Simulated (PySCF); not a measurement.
**HCN (hydrogen cyanide): HF/3-21G**

Aim: the vertical singlet–triplet gap of HCN (hydrogen cyanide) at HF/3-21G, from 2 runs. The job is set up through a Python script.

The results are computed with PySCF 2.14.0.

3 further runs of the same task are left out: 3 set aside as unsound or not needed.

**The experiment to reproduce.**

NIST CCCBDB quotes, for the gas: dipole moment 2.98 D.

How close the calculation comes is told below.

### Step 1. Starting point

The species is HCN (3 atoms), meant as a singlet with charge 0. SMILES: `C#N`. The shape is that of a PBE0-D4/def2-TZVP optimisation.

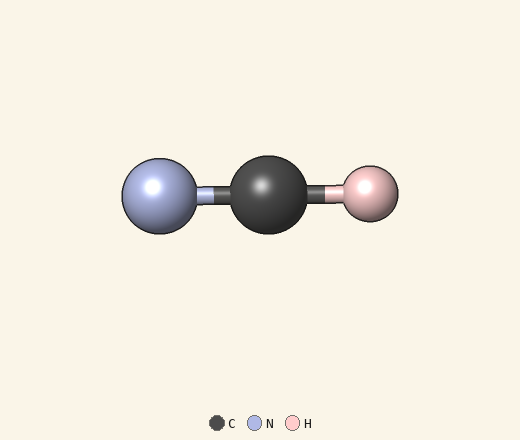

Viewed from a chosen angle; carbon dark grey, nitrogen light blue, hydrogen pink.

### Step 2. A single-point energy at HF/3-21G

The input, start.xyz:

```xyz
3
CHN
C     -0.005600    -0.024400    -0.005600
N      0.252000     1.061000     0.255200
H     -0.246400    -1.036600    -0.249500
```

The input, run.py:

```python
from pyscf import gto, scf

mol = gto.M(
    atom='start.xyz',
    basis='3-21g',
    verbose=4,
    max_memory=1860,
)

hf = scf.RHF(mol)
hf.conv_tol = 1e-10
hf.kernel()
if not hf.converged:
    hf = hf.newton().run(hf.mo_coeff, hf.mo_occ)

e_final = hf.e_tot
print('E(%s) = %.9f' % ('HF', e_final))
```

Started as:

```bash
$ OMP_NUM_THREADS=1 python run.py
```

Standard output:

```text
PySCF version 2.14.0

[INPUT] num. atoms = 3
[INPUT] num. electrons = 14
[INPUT] charge = 0
[INPUT] spin (= nelec alpha-beta = 2S) = 0
[INPUT] symmetry False subgroup None
[INPUT] Mole.unit = angstrom
[INPUT] Symbol           X                Y                Z      unit          X                Y                Z       unit  Magmom
[INPUT]  1 C     -0.005600000000  -0.024400000000  -0.005600000000 AA   -0.010582466298  -0.046109317439  -0.010582466298 Bohr   0.0
[INPUT]  2 N      0.252000000000   1.061000000000   0.255200000000 AA    0.476210983390   2.004999418164   0.482258106989 Bohr   0.0
[INPUT]  3 H     -0.246400000000  -1.036600000000  -0.249500000000 AA   -0.465628517093  -1.958890100724  -0.471486668079 Bohr   0.0

nuclear repulsion = 24.0441685854016
number of shells = 12
number of NR pGTOs = 33
number of NR cGTOs = 20
basis = 3-21g
ecp = {}

******** <class 'pyscf.scf.hf.RHF'> ********
method = RHF
initial guess = minao
damping factor = 0
level_shift factor = 0
DIIS = <class 'pyscf.scf.diis.CDIIS'>
diis_start_cycle = 1
diis_space = 8
diis_damp = 0
SCF conv_tol = 1e-10
SCF conv_tol_grad = None
SCF max_cycles = 50
direct_scf = True
direct_scf_tol = 1e-13
Set gradient conv threshold to 1e-05
Initial guess from minao.
init E= -92.4178405294045
  HOMO = -0.392067144684393  LUMO = 0.109301321312456  gap/eV = 13.64293
cycle= 1 E= -92.2961097664023  delta_E= 0.122  |g|= 0.428  |ddm|=  1.8
  HOMO = -0.480173592056206  LUMO = 0.195878356779784  gap/eV = 18.39631
cycle= 2 E= -92.3189011299846  delta_E= -0.0228  |g|= 0.413  |ddm|= 0.595
  HOMO = -0.501945836612679  LUMO = 0.201302821621785  gap/eV = 19.13637
cycle= 3 E= -92.3528254742982  delta_E= -0.0339  |g|= 0.0379  |ddm|= 0.263
  HOMO = -0.494136993988392  LUMO = 0.213329779973083  gap/eV = 19.25115
cycle= 4 E= -92.3535601309829  delta_E= -0.000735  |g|= 0.0123  |ddm|= 0.0743
  HOMO = -0.497237091903939  LUMO = 0.210331722083319  gap/eV = 19.25393
cycle= 5 E= -92.3536276397747  delta_E= -6.75e-05  |g|= 0.00314  |ddm|= 0.0258
  HOMO = -0.496514278507712  LUMO = 0.210716306933674  gap/eV = 19.24472
cycle= 6 E= -92.3536321377124  delta_E= -4.5e-06  |g|= 0.000675  |ddm|= 0.00907
  HOMO = -0.496595984657874  LUMO = 0.210734721377339  gap/eV = 19.24745
cycle= 7 E= -92.3536322430735  delta_E= -1.05e-07  |g|= 3.48e-05  |ddm|= 0.00117
  HOMO = -0.496592348115011  LUMO = 0.210724061980466  gap/eV = 19.24706
cycle= 8 E= -92.3536322435218  delta_E= -4.48e-10  |g|= 4.26e-06  |ddm|= 7.57e-05
  HOMO = -0.496592460472084  LUMO = 0.210725321770146  gap/eV = 19.24710
cycle= 9 E= -92.3536322435287  delta_E= -6.91e-12  |g|= 6.54e-07  |ddm|= 1.06e-05
  HOMO = -0.496592532569681  LUMO = 0.210725132051351  gap/eV = 19.24709
Extra cycle  E= -92.3536322435289  delta_E= -1.99e-13  |g|= 3.76e-07  |ddm|= 1.24e-06
converged SCF energy = -92.3536322435289
E(HF) = -92.353632244
```

Wall time 0.79 s (1 thread of Arm Neoverse V1, shared host); peak memory 0.099 GiB.

### Step 3. The triplet

The input, mol.xyz:

```xyz
3
CHN
C     -0.005600    -0.024400    -0.005600
N      0.252000     1.061000     0.255200
H     -0.246400    -1.036600    -0.249500
```

The input, run.py:

```python
from pyscf import gto, scf

mol = gto.M(
    atom='mol.xyz',
    max_memory=1860,
    basis='3-21g',
    spin=2,
    verbose=3,
)

mf = scf.UHF(mol)
mf.conv_tol = 1e-10
mf.kernel()
if not mf.converged:
    mf = mf.newton().run(mf.mo_coeff, mf.mo_occ)

e_tot = mf.e_tot
print('E = %.10f Eh' % e_tot)
```

Started as:

```bash
$ OMP_NUM_THREADS=1 python run.py
```

Standard output:

```text
WARN: HOMO 0.109301321312456 >= LUMO -0.392067144684393

converged SCF energy = -92.1359267622649  <S^2> = 2.0115443  2S+1 = 3.0076864
E = -92.1359267623 Eh
```

Run time: 0.83 s. Hardware: 1 thread of Arm Neoverse V1, shared host; peak memory 0.099 GiB.

### Step 4. Results

At HF/3-21G:

| quantity | value |
| --- | --- |
| singlet: total energy | -92.35363 Eh |
| singlet: dipole moment | 3.07 D |
| singlet: HOMO energy | -13.51 eV |
| singlet: LUMO energy | 5.73 eV |
| singlet: HOMO–LUMO gap | 19.25 eV |
| triplet: total energy | -92.13593 Eh |
| triplet: dipole moment | 2.66 D |
| triplet: HOMO energy (highest over α and β) | -7.35 eV |
| triplet: LUMO energy (lowest over α and β) | 0.01 eV |
| triplet: ⟨S²⟩ | 2.012 |
| vertical energy of the triplet above the singlet | 5.924 eV |

At this shape the triplet lies 5.92 eV (137 kcal/mol) above the singlet. At HF/3-21G: Experiment gives 2.98 D for the dipole moment (NIST CCCBDB), so the computed value is 0.09 D (3 %) too high.
